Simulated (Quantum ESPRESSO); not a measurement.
# NdNiC₂ seen along its three axes

NdNiC₂ (space group Amm2, No. 38); a = 3.787 Å, b = 4.473 Å and c = 5.958 Å. Cell and atoms were relaxed with LDA in Quantum ESPRESSO.

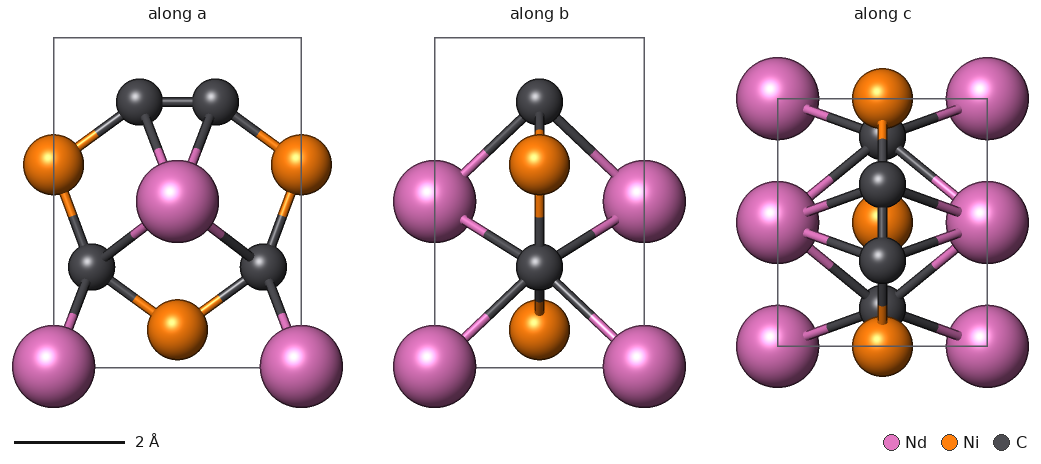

All three outlines are rectangles: b and c (4.47 by 5.96 Å) down a, a and c (3.79 by 5.96 Å) down b and a and b (3.79 by 4.47 Å) down c.

Atoms that lie behind one another merge in such a view: the 13 balls drawn show at 10 places down a, 8 places down b and 13 places down c.

Cost of the run (Quantum ESPRESSO's pw.x, cell relaxation, LDA, spin-polarised, NdNiC2, 4 atoms, k-mesh 8×8×8, cutoff 1333.4 eV): 9 min of wall time on 8 MPI ranks of Arm Neoverse V2, shared host.

[This study's Quantum ESPRESSO runs used version 7.5.]
